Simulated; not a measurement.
**Cu_i (void) in AlN (P6_3mc), charge 0**

One charge state (0) of a interstitial in AlN (P6_3mc), run in a cell of 72 host atoms with 1 Cu put in.

Program: an electronic-structure code. Level of theory: plane-wave PAW DFT, r2SCAN; relaxation and single points of a defect supercell. Results are calculated unless marked as measured.

## Step 1: The structure

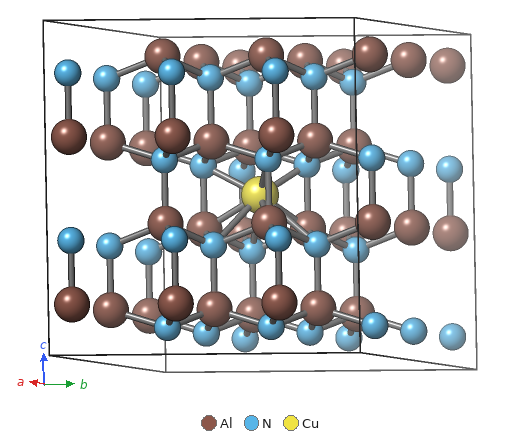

The cell as given, slightly off an axis (aluminium brown, nitrogen blue, copper yellow). Bonds to atoms that aren't drawn are left out.

The cell holds 73 atoms: 36 Al, 36 N and 1 Cu. Cell: a = 9.320 Å, b = 9.320 Å, c = 9.956 Å, α = 90.0°, β = 90.0°, γ = 120.0°. It derives from AlN (space group P6_3mc). Nearest the centre at fractional (0.667, 0.667, 0.345): Cu73 at 0.00 Å, Al65 at 2.03 Å, N67 at 2.03 Å, Al41 at 2.03 Å, N43 at 2.03 Å, N35 at 2.03 Å, Al33 at 2.03 Å, Al66 at 2.36 Å.

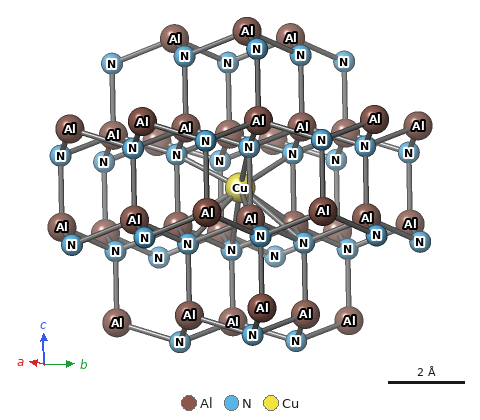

The atoms within 5 Å of the centre.

Coordinates:

```xyz
73
Lattice="9.3196 0.0000 0.0000 -4.6598 8.0710 0.0000 0.0000 0.0000 9.9565" Properties=species:S:1:pos:R:3 pbc="T T T"
Al    1.5533    0.8968    2.4852
Al    0.0000    1.7936    4.9743
N     1.5533    0.8968    4.3848
N     0.0000    1.7936    1.8957
Al    1.5533    0.8968    7.4634
Al    0.0000    1.7936    9.9525
N     1.5533    0.8968    9.3631
N     0.0000    1.7936    6.8739
Al    0.0000    3.5871    2.4852
Al   -1.5533    4.4839    4.9743
N     0.0000    3.5871    4.3848
N    -1.5533    4.4839    1.8957
Al    0.0000    3.5871    7.4634
Al   -1.5533    4.4839    9.9525
N     0.0000    3.5871    9.3631
N    -1.5533    4.4839    6.8739
Al   -1.5533    6.2774    2.4852
Al   -3.1065    7.1742    4.9743
N    -1.5533    6.2774    4.3848
N    -3.1065    7.1742    1.8957
Al   -1.5533    6.2774    7.4634
Al   -3.1065    7.1742    9.9525
N    -1.5533    6.2774    9.3631
N    -3.1065    7.1742    6.8739
Al    4.6598    0.8968    2.4852
Al    3.1065    1.7936    4.9743
N     4.6598    0.8968    4.3848
N     3.1065    1.7936    1.8957
Al    4.6598    0.8968    7.4634
Al    3.1065    1.7936    9.9525
N     4.6598    0.8968    9.3631
N     3.1065    1.7936    6.8739
Al    3.1065    3.5871    2.4852
Al    1.5533    4.4839    4.9743
N     3.1065    3.5871    4.3848
N     1.5533    4.4839    1.8957
Al    3.1065    3.5871    7.4634
Al    1.5533    4.4839    9.9525
N     3.1065    3.5871    9.3631
N     1.5533    4.4839    6.8739
Al    1.5533    6.2774    2.4852
Al    0.0000    7.1742    4.9743
N     1.5533    6.2774    4.3848
N     0.0000    7.1742    1.8957
Al    1.5533    6.2774    7.4634
Al    0.0000    7.1742    9.9525
N     1.5533    6.2774    9.3631
N     0.0000    7.1742    6.8739
Al    7.7663    0.8968    2.4852
Al    6.2130    1.7936    4.9743
N     7.7663    0.8968    4.3848
N     6.2130    1.7936    1.8957
Al    7.7663    0.8968    7.4634
Al    6.2130    1.7936    9.9525
N     7.7663    0.8968    9.3631
N     6.2130    1.7936    6.8739
Al    6.2130    3.5871    2.4852
Al    4.6598    4.4839    4.9743
N     6.2130    3.5871    4.3848
N     4.6598    4.4839    1.8957
Al    6.2130    3.5871    7.4634
Al    4.6598    4.4839    9.9525
N     6.2130    3.5871    9.3631
N     4.6598    4.4839    6.8739
Al    4.6598    6.2774    2.4852
Al    3.1065    7.1742    4.9743
N     4.6598    6.2774    4.3848
N     3.1065    7.1742    1.8957
Al    4.6598    6.2774    7.4634
Al    3.1065    7.1742    9.9525
N     4.6598    6.2774    9.3631
N     3.1065    7.1742    6.8739
Cu    3.1065    5.3807    3.4350
```

Known beforehand: the electronic dielectric constant, (4.49, 4.49, 4.72), and the static one, (8.15, 8.15, 9.65), computed on the host (DFPT, PBEsol, on the r2SCAN cell), and a cell off the functional's own equilibrium shifts the ionic part.

The cell's shortest repeat is 9.3 Å.

The total moment is held at 1 μB.

## Step 2: Geometry, r2SCAN

Random displacements of about 0.05 Å break the site symmetry at the start, so that the relaxation can reach a distorted minimum if there is one. Forces are taken at one point at (¼, ¼, ¼). The electron count is odd, so at least one spin is unpaired; this run locks the moment at 1 μB.

q0_M1.relax/input.yaml

```yaml
crystal:
  lattice:
    - [3.10652185, 3.0e-08, 0.0]
    - [-1.55326095, 2.69032682, 0.0]
    - [0.0, 0.0, 4.97823886]
  atoms:
    - { symbol: Al, position: [0.66666667, 0.33333333, 0.49920333] }
    - { symbol: Al, position: [0.33333333, 0.66666667, 0.99920333] }
    - { symbol: "N", position: [0.66666667, 0.33333333, 0.88079667] }
    - { symbol: "N", position: [0.33333333, 0.66666667, 0.38079667] }
  supercell: [3, 3, 2]
  defects:
    - { interstitial: { symbol: Cu, position: [0.666667, 0.666667, 0.345] } }
basis:
  ecutwfc: 500
  xc_grid: 2
hamiltonian:
  xc: r2scan
  pseudopotentials: { kind: paw, paw: { folder: soft_1 } }
kpoints:
  mp_grid: { grid: [1, 1, 1], shift: [0.25, 0.25, 0.25] }
magnetization:
  spin_polarized: true
  initial_magnetization: 1
  spin_locking: { lock_magnetization: hard }
scf:
  occupations: { method: fixed }
  max_iter: 60
output:
  forces: true
  charged_corrections: { epsilon: [4.49, 4.49, 4.72], static_epsilon: [8.15, 8.15, 9.65] }
relax:
  f_tol: 0.02
  max_steps: 80
  random_displacement: { amplitude: 0.05, seed: 4346 }
checkpoint:
  write: "../q0_M1.relax.run"
  compress: false
  write_wavefunctions: true
  write_every: 100000
```

The run is started by

```sh
dft run input.yaml --threads 4 --pin off --max-ram 7536MiB --backend cpu --events-out ev --progress --plain --runs-dir out
```

Numbers of over 12 decimals in the logs are rounded to 6 here.

Output:

```text
[... repeated set-up lines and file paths are left out, and long positions are rounded to six places ...]
Warning: This run holds its total moment fixed (magnetization.spin_locking.lock_magnetization: hard) and mixes its density by anderson or broyden (scf.mixing.algorithm, typed or taken by auto). [...]
Engine: dft, aarch64-unknown-linux-gnu
Pseudopotentials: kind: paw
Pseudopotential: Al, paw, valence charge 3, recommended cutoff 500 eV (meta_gga), soft_1/Al.paw
Pseudopotential: N, paw, valence charge 5, recommended cutoff 500 eV (meta_gga), soft_1/N.paw
Pseudopotential: Cu, paw, valence charge 19, recommended cutoff 500 eV (meta_gga), soft_1/Cu.paw
Functional definition: r2SCAN
  parameter k0 = 0.174
  parameter k1 = 0.065
  parameter a1 = 4.9479
  exchange = r2scan_x(k0 = k0, k1 = k1, a1 = a1)
  correlation = r2scan_c
Crystal: 73 atoms, lattice volume = 748.907 Å³
Basis set: ecut = 500 eV, 18913 PW (Γ), exchange–correlation on 144×144×150 points (8 copies of the dense FFT grid, shifted against one another)
Bands: 227, of which v1, the nominal top of the filled ones, is band 154 counted from 1 (153 counted from 0)
Symmetry: 1 space group operations
k-points: 1
Non-local potential: Al, projectors of the file, l = 0: 2, l = 1: 2, l = 2: 1
Non-local potential: N, projectors of the file, l = 0: 2, l = 1: 2, l = 2: 1
Non-local potential: Cu, projectors of the file, l = 0: 3, l = 1: 2, l = 2: 3, l = 3: 1
PAW form: soft (Blöchl's): semilocal exchange-correlation on the pseudo side does not see the compensation charge
PAW frozen core: Al, regenerated for the run's functional (the file was generated under x = pbe(κ = 0.804, μ = 0.219515), c = pbe(β = 0.066725))
PAW frozen core: N, regenerated for the run's functional (the file was generated under x = pbe(κ = 0.804, μ = 0.219515), c = pbe(β = 0.066725))
PAW frozen core: Cu, regenerated for the run's functional (the file was generated under x = pbe(κ = 0.804, μ = 0.219515), c = pbe(β = 0.066725))
PAW one-centre angular grid: Al, 302 points (default); XC on 160 Gauss nodes
PAW one-centre angular grid: N, 302 points (default); XC on 160 Gauss nodes
PAW one-centre angular grid: Cu, 590 points (default); XC on 160 Gauss nodes
Initial density: superposition of atomic densities (chi_scale 0.1, normalization cell, long waves kept (reshape's long-wave potential 0.42 eV rms))
Starting moments: Σ|m| = 1 μB on 73 of 73 sites
Initial wavefunctions: pseudopotential atomic-orbital guess
Functional: x = r2scan, c = r2scan; τ floored in thin density (d = 2e-4 eV/Å³)
SCF iter   1: F=—  HF=-40085.248476 eV  |F-HF|=—  |Δ(HF+E_count)|=         —  Δρ=6.97e-2 (↑6.97e-2 ↓6.86e-2)  dr2=1.77e2  dr2_τ=4.79e0  dr2_m=1.07e-1  M=1.000 μB ∫|m|=1.012 μB  β_m=1.20  ethr=3.10e-3  ⟨swp⟩=5.0  Hψ=1458  notcnv=0  defer=142
preconditioner: auto → Resta (q_TF=auto, 2.351 Å⁻¹)  ε∞=3.4  [insulator: Δε(μ)=1.470 eV  Ē_g=15.302 eV  n_scr=162 (ndim 8)  ℏωp=23.5 eV  f_vac=0.000  ε∞_Penn≈3.4]
spin=Collinear: Resta preconditioning applied to the charge; magnetization (m = ρ↑ − ρ↓) channel mixes plain (no charge-response kernel on spin).
SCF iter   2: F=—  HF=-40050.487935 eV  |F-HF|=—  |Δ(HF+E_count)|=    3.48e1  Δρ=3.55e-2 (↑3.50e-2 ↓3.55e-2)  dr2=4.94e1  dr2_τ=3.62e-1  dr2_m=1.59e-2  M=1.000 μB ∫|m|=1.119 μB  β_m=1.20  ethr=3.10e-3  ⟨swp⟩=3.0  Hψ=791  notcnv=0  defer=142  κ⁻¹=1.0e0(r=1)
SCF iter   3: F=—  HF=-40044.979199 eV  |F-HF|=—  |Δ(HF+E_count)|=    5.51e0  Δρ=1.77e-2 (↑1.76e-2 ↓1.77e-2)  dr2=6.12e0  dr2_τ=6.46e-2  dr2_m=8.36e-3  M=1.000 μB ∫|m|=1.186 μB  β_m=1.20  ethr=3.10e-3  ⟨swp⟩=3.0  Hψ=715  notcnv=0  defer=140  κ⁻¹=6.4e-2(r=2)
SCF iter   4: F=—  HF=-40045.704726 eV  |F-HF|=—  |Δ(HF+E_count)|=   7.26e-1  Δρ=1.18e-2 (↑1.18e-2 ↓1.17e-2)  dr2=2.07e0  dr2_τ=2.98e-2  dr2_m=2.34e-3  M=1.000 μB ∫|m|=1.140 μB  β_m=1.20  ethr=1.99e-3  ⟨swp⟩=2.0  Hψ=485  notcnv=0  defer=137  κ⁻¹=6.8e-3(r=3)
SCF iter   5: F=—  HF=-40045.974909 eV  |F-HF|=—  |Δ(HF+E_count)|=   2.70e-1  Δρ=3.08e-3 (↑2.63e-3 ↓3.08e-3)  dr2=2.67e-1  dr2_τ=2.24e-3  dr2_m=2.34e-3  M=1.000 μB ∫|m|=1.127 μB  β_m=1.20  ethr=6.74e-4  ⟨swp⟩=3.0  Hψ=553  notcnv=0  defer=142  κ⁻¹=1.3e-3(r=4)
SCF iter   6: F=—  HF=-40045.970573 eV  |F-HF|=—  |Δ(HF+E_count)|=   4.34e-3  Δρ=1.99e-3 (↑1.82e-3 ↓1.99e-3)  dr2=1.37e-1  dr2_τ=7.27e-4  dr2_m=5.02e-4  M=1.000 μB ∫|m|=1.116 μB  β_m=1.20  ethr=8.71e-5  ⟨swp⟩=2.0  Hψ=475  notcnv=0  defer=143  κ⁻¹=2.2e-4(r=5)
SCF iter   7: F=—  HF=-40045.960394 eV  |F-HF|=—  |Δ(HF+E_count)|=   1.02e-2  Δρ=7.37e-4 (↑7.37e-4 ↓6.19e-4)  dr2=1.05e-2  dr2_τ=1.72e-4  dr2_m=8.82e-4  M=1.000 μB ∫|m|=1.112 μB  β_m=1.20  ethr=4.46e-5  ⟨swp⟩=3.5  Hψ=554  notcnv=0  defer=143  κ⁻¹=3.0e-5(r=6)
SCF iter   8: F=—  HF=-40045.967103 eV  |F-HF|=—  |Δ(HF+E_count)|=   6.71e-3  Δρ=7.51e-4 (↑7.51e-4 ↓4.69e-4)  dr2=1.20e-2  dr2_τ=1.18e-4  dr2_m=6.30e-4  M=1.000 μB ∫|m|=1.115 μB  β_m=1.20  ethr=3.43e-6  ⟨swp⟩=3.5  Hψ=700  notcnv=0  defer=143  κ⁻¹=7.8e-6(r=7)
SCF iter   9: F=—  HF=-40045.969003 eV  |F-HF|=—  |Δ(HF+E_count)|=   1.90e-3  Δρ=6.32e-4 (↑6.32e-4 ↓4.52e-4)  dr2=8.32e-3  dr2_τ=7.69e-5  dr2_m=2.86e-4  M=1.000 μB ∫|m|=1.115 μB  β_m=1.20  ethr=3.43e-6  ⟨swp⟩=3.0  Hψ=587  notcnv=0  defer=143  κ⁻¹=2.4e-6(r=8)
SCF iter  10: F=—  HF=-40045.969504 eV  |F-HF|=—  |Δ(HF+E_count)|=   5.00e-4  Δρ=2.39e-4 (↑2.28e-4 ↓2.39e-4)  dr2=8.75e-4  dr2_τ=1.57e-5  dr2_m=2.09e-5  M=1.000 μB ∫|m|=1.117 μB  β_m=1.20  ethr=2.71e-6  ⟨swp⟩=3.0  Hψ=704  notcnv=0  defer=143  κ⁻¹=1.8e-6(r=8)
SCF iter  11: F=—  HF=-40045.969703 eV  |F-HF|=—  |Δ(HF+E_count)|=   1.99e-4  Δρ=1.23e-4 (↑1.23e-4 ↓1.21e-4)  dr2=3.02e-4  dr2_τ=4.00e-6  dr2_m=9.99e-6  M=1.000 μB ∫|m|=1.118 μB  β_m=1.20  ethr=2.85e-7  ⟨swp⟩=2.5  Hψ=691  notcnv=0  defer=143  κ⁻¹=1.8e-5(r=8)
SCF iter  12: F=—  HF=-40045.969863 eV  |F-HF|=—  |Δ(HF+E_count)|=   1.60e-4  Δρ=9.01e-5 (↑9.01e-5 ↓7.81e-5)  dr2=1.31e-4  dr2_τ=7.31e-7  dr2_m=2.90e-6  M=1.000 μB ∫|m|=1.118 μB  β_m=1.20  ethr=9.85e-8  ⟨swp⟩=2.0  Hψ=620  notcnv=0  defer=143  κ⁻¹=1.4e-5(r=8)
SCF iter  13: F=—  HF=-40045.969869 eV  |F-HF|=—  |Δ(HF+E_count)|=   6.66e-6  Δρ=5.02e-5 (↑5.02e-5 ↓4.18e-5)  dr2=4.51e-5  dr2_τ=3.40e-7  dr2_m=1.42e-6  M=1.000 μB ∫|m|=1.117 μB  β_m=1.20  ethr=4.28e-8  ⟨swp⟩=2.0  Hψ=617  notcnv=0  defer=143  κ⁻¹=3.4e-5(r=8)
SCF iter  14: F=—  HF=-40045.969871 eV  |F-HF|=—  |Δ(HF+E_count)|=   1.69e-6  Δρ=2.06e-5 (↑2.06e-5 ↓1.42e-5)  dr2=9.45e-6  dr2_τ=1.04e-7  dr2_m=4.73e-7  M=1.000 μB ∫|m|=1.117 μB  β_m=1.20  ethr=3.26e-9  ⟨swp⟩=2.5  Hψ=1237  notcnv=0  κ⁻¹=1.7e-5(r=8)
SCF iter  15: F=—  HF=-40045.969871 eV  |F-HF|=—  |Δ(HF+E_count)|=   2.58e-7  Δρ=6.66e-6 (↑6.34e-6 ↓6.66e-6)  dr2=7.32e-7  dr2_τ=1.03e-8  dr2_m=3.25e-8  M=1.000 μB ∫|m|=1.117 μB  β_m=1.20  ethr=3.08e-9  ⟨swp⟩=3.5  Hψ=1073  notcnv=0  κ⁻¹=7.1e-5(r=8)
SCF iter  16: F=-40045.969871 eV  HF=-40045.969871 eV  |F-HF|=3.89e-7  |Δ(HF+E_count)|=   8.81e-8  Δρ=5.54e-6 (↑5.54e-6 ↓5.30e-6)  dr2=4.29e-7  dr2_τ=2.56e-9  dr2_m=9.33e-9  M=1.000 μB ∫|m|=1.117 μB  ethr=2.39e-10  ⟨swp⟩=3.0  Hψ=996  notcnv=0
SCF 1 converged in 16 iterations: F = -40045.969871 eV  dr2 = 4.29e-7
  greatest PAW one-centre occupation: 1.002 electrons in one spin orbital (limit 2), on the Cu atom at site 72 (counted from 0), in its partial waves of l = 0
relax step   1: F+E_penalty+E_count = -40045.96987105 eV  Δ(F+E_penalty+E_count) = +0.000e0 eV  max|allowed force component| = 4.170e0 eV/Å  Δτ_max = 0.0000 Å  (16 SCF iters, dr2 threshold 1.00e-5 eV, accepted)
[... the SCF cycles and remarks between the steps are left out from here to the last step ...]
relax step   2: F+E_penalty+E_count = -40048.50050303 eV  Δ(F+E_penalty+E_count) = -2.531e0 eV  max|allowed force component| = 2.934e0 eV/Å  Δτ_max = 0.0743 Å  (8 SCF iters, dr2 threshold 1.00e-4 eV, accepted)
relax step   3: F+E_penalty+E_count = -40050.01939029 eV  Δ(F+E_penalty+E_count) = -1.519e0 eV  max|allowed force component| = 1.645e0 eV/Å  Δτ_max = 0.1752 Å  (8 SCF iters, dr2 threshold 1.00e-4 eV, accepted)
relax step   4: F+E_penalty+E_count = -40050.30782535 eV  Δ(F+E_penalty+E_count) = -2.884e-1 eV  max|allowed force component| = 2.776e-1 eV/Å  Δτ_max = 0.2000 Å  (8 SCF iters, dr2 threshold 1.00e-4 eV, accepted)
relax step   5: F+E_penalty+E_count = -40050.26144260 eV  Δ(F+E_penalty+E_count) = +4.638e-2 eV  max|allowed force component| = 4.802e-1 eV/Å  Δτ_max = 0.0675 Å  (8 SCF iters, dr2 threshold 4.82e-6 eV, rejected (line search))
relax step   6: F+E_penalty+E_count = -40050.32676204 eV  Δ(F+E_penalty+E_count) = -1.894e-2 eV  max|allowed force component| = 8.153e-2 eV/Å  Δτ_max = 0.0244 Å  (11 SCF iters, accepted)
relax step   7: F+E_penalty+E_count = -40050.32830448 eV  Δ(F+E_penalty+E_count) = -1.542e-3 eV  max|allowed force component| = 1.426e-2 eV/Å  Δτ_max = 0.0056 Å  (7 SCF iters, dr2 threshold 4.15e-7 eV, accepted)
iter 1 solved again at ethr=2.73e-11 eV; its pass at ethr=3.10e-3 eV (dr2=8.37e-8 eV) is discarded
SCF iter   1: F=—  HF=-40050.328304 eV  |F-HF|=—  |Δ(HF+E_count)|=         —  Δρ=2.22e-6 (↑2.14e-6 ↓2.22e-6)  dr2=8.36e-8  dr2_τ=1.00e-9  dr2_m=8.61e-10  M=1.000 μB ∫|m|=1.161 μB  β_m=1.20  ethr=2.73e-11  ⟨swp⟩=1.0  Hψ=1044  notcnv=0  defer=130
SCF iter   2: F=-40050.328304 eV  HF=-40050.328304 eV  |F-HF|=4.04e-8  |Δ(HF+E_count)|=   3.39e-8  Δρ=1.59e-6 (↑1.58e-6 ↓1.59e-6)  dr2=4.34e-8  dr2_τ=5.37e-10  dr2_m=3.45e-11  M=1.000 μB ∫|m|=1.161 μB  ethr=2.72e-11  ⟨swp⟩=2.0  Hψ=1054  notcnv=0
SCF 8 converged in 2 iterations: F = -40050.328304 eV  dr2 = 4.34e-8
relax step   8: F+E_penalty+E_count = -40050.32830449 eV  Δ(F+E_penalty+E_count) = -1.276e-8 eV  max|allowed force component| = 1.431e-2 eV/Å  Δτ_max = 0.0000 Å  (2 SCF iters, accepted)
NSCF: frozen V_eff on 1 k-points
the band table was solved once a step of the walk had ended and its energy, with any forces and stress, was formed, with the checks that follow a solve (2404 applications of the Hamiltonian). They found nothing against the state; [...]
iter 1 solved again at ethr=1.42e-11 eV; its pass at ethr=3.10e-3 eV (dr2=4.35e-8 eV) is discarded
SCF iter   1: F=—  HF=-40050.328304 eV  |F-HF|=—  |Δ(HF+E_count)|=         —  Δρ=1.59e-6 (↑1.57e-6 ↓1.59e-6)  dr2=4.34e-8  dr2_τ=5.37e-10  dr2_m=3.45e-11  M=1.000 μB ∫|m|=1.161 μB  β_m=1.20  ethr=1.42e-11  ⟨swp⟩=1.0  Hψ=1268  notcnv=0
SCF iter   2: F=-40050.328304 eV  HF=-40050.328304 eV  |F-HF|=2.57e-8  |Δ(HF+E_count)|=   1.90e-8  Δρ=1.20e-6 (↑1.19e-6 ↓1.20e-6)  dr2=2.50e-8  dr2_τ=3.02e-10  dr2_m=1.88e-12  M=1.000 μB ∫|m|=1.161 μB  ethr=1.41e-11  ⟨swp⟩=2.5  Hψ=770  notcnv=0
SCF 9 converged in 2 iterations: F = -40050.328304 eV  dr2 = 2.50e-8
NSCF: frozen V_eff on 1 k-points
the band table was solved once a step of the walk had ended and its energy, with any forces and stress, was formed, with the checks that follow a solve (1631 applications of the Hamiltonian). They found nothing against the state; [...]
SCF converged after 2 iterations
Stability not checked: this state was not tested for a lower state beside it, because the mixer in use, unlike msr1, does not test its closes by its own steps (another_mixer; see scf.mixing.algorithm and scf.lower_state_search)
Magnetization: 1.0000 μB (154.0000 up, 153.0000 down)
Absolute magnetization: 1.1947 μB (∫|ρ↑−ρ↓|, with the PAW one-centre terms)
Spin contamination: 0.0061 ħ² per cell (⟨S²⟩ above its minimum at these occupations)
Per-site moments (μB) at R_I (Å): [(0.000147186, 0.776890), (1.671887935926285e-5, 0.775073), (-0.000401199, 0.774651), [... 70 left out ...]
Free energy (F): -40050.328304 eV
Harris-Foulkes:  -40050.328304 eV  (|F-HF|=2.57e-8)
Internal energy: -40050.328304 eV  (E = F + TS)
E sigma→0 (E₀):  -40050.328304 eV
Fermi energy:    11.147523 (↑ 11.147523, ↓ 7.690452) eV
--- Per-component energies (eV) ---
  E_band       = -49.095940
  E_kinetic    = 5963.835171
  E_local      = -15495.792331  (includes V_loc(G=0)·N_el)
  E_nonlocal   = 2476.596873
  E_hartree    = 6401.135874
  E_xc         = -3537.171029
  E_vxc        = -4347.521649  (∫ρ·V_xc dr)
  E_paw        = -23616.982310  (= ΣΔE_a)
  E_vpaw       = -1681.954986  (= ΣTr[D̂ρ^β])
  E_aug_tail   = 0.000828  (compensation charges beyond the density's cutoff)
  E_vtau       = 233.468987  (kinetic-family band-sum trace: ∫τ·v_τ [+ j·A + Jᵃ·Aᵃ] dr)
  E_ewald      = -12238.422049
  E_core_change = -3.529331  (= ΣΔE_core)
  E_smearing   = -0.000000  (= −TS)
  E_closure    = 0.000000  (closes the sum)
  Σ components = -40050.328304   (vs F -40050.328304, Δ=0.00e0)
--- Forces (eV/Å), atoms counted from 1 ---
  atom   1  Al    -0.00192493    -0.00104886    -0.00176938
  atom   2  Al    -0.00005965    -0.00149484     0.00129550
  [... 30 atoms left out ...]
  atom  33  Al     0.00284636     0.00146400     0.00407532
  [... 1 atom left out ...]
  atom  35  N      0.00577041    -0.00622687    -0.00108093
  [... 5 atoms left out ...]
  atom  41  Al     0.00552314    -0.00119402     0.00500613
  [... 1 atom left out ...]
  atom  43  N     -0.01276607     0.00416610    -0.00270595
  [... 16 atoms left out ...]
  atom  60  N     -0.00828658     0.00227719    -0.00777067
  [... 4 atoms left out ...]
  atom  65  Al    -0.00164473    -0.00269954     0.00388262
  atom  66  Al     0.00058925     0.00080599    -0.00224597
  atom  67  N      0.00597618    -0.00485293    -0.00010284
  atom  68  N     -0.00841120    -0.00382631    -0.00667772
  [... 4 atoms left out ...]
  atom  73  Cu     0.00681191     0.00113620    -0.01497888
  max |Σ_I F_I| component: 4.49e-2 eV/Å
--- Band table (eV) ---
  k-point 0 ↑: bands = ["-107.6313", "-63.5337", "-63.4783", "-63.4760", [... 219 left out ...] "18.1099", "18.1449", "18.4678", "18.5644"]
  k-point 0 ↓: bands = ["-107.6766", "-63.5358", "-63.5333", "-63.5325", [... 219 left out ...] "18.1379", "18.1670", "18.6025", "18.6608"]
--- Relaxed structure (8 steps of the walk, 7 accepted, 0 SCFs on fresh bases) ---
  F+E_penalty+E_count = -40050.32830449 eV   max|allowed force component| = 1.431e-2 eV/Å
  atoms:
    - { symbol: Al, position: [0.222446, 0.111324, 0.249134] }
    - { symbol: Al, position: [0.111626, 0.222084, 0.498492] }
    [... 30 atoms left out ...]
    - { symbol: Al, position: [0.557425, 0.448581, 0.241537] }
    [... 1 atom left out ...]
    - { symbol: N, position: [0.550154, 0.436111, 0.448143] }
    [... 5 atoms left out ...]
    - { symbol: Al, position: [0.557568, 0.775997, 0.241469] }
    [... 1 atom left out ...]
    - { symbol: N, position: [0.551273, 0.782267, 0.448077] }
    [... 16 atoms left out ...]
    - { symbol: N, position: [0.782826, 0.551141, 0.180351] }
    [... 4 atoms left out ...]
    - { symbol: Al, position: [0.885177, 0.776365, 0.241598] }
    - { symbol: Al, position: [0.785277, 0.903936, 0.509383] }
    - { symbol: N, position: [0.897604, 0.783668, 0.448139] }
    - { symbol: N, position: [0.782855, 0.898765, 0.180275] }
    [... 4 atoms left out ...]
    - { symbol: Cu, position: [0.666775, 0.666868, 0.390243] }
```

The job ended after 4.7 min (4 threads of Arm Neoverse V1, shared host; peak memory 2.8 GiB).

(Part 1 of 2 ends here.)

[Logs are printed without paths, hosts, clocks, repeated set-up lines and the standing remarks that a program may print on its own settings, such as how far it seeks lower states.]

[Hosts, paths, dates, database ids (printed as entryN), source tags and the programs' standing remarks are cut or masked in the printed files.]

[A defect's name tells the site on which it was built; relaxed atoms can leave that site.]

[For some hosts the program warned that the k-mesh of the response run may be too coarse for force constants and the static dielectric constant; such warnings are not shown here.]
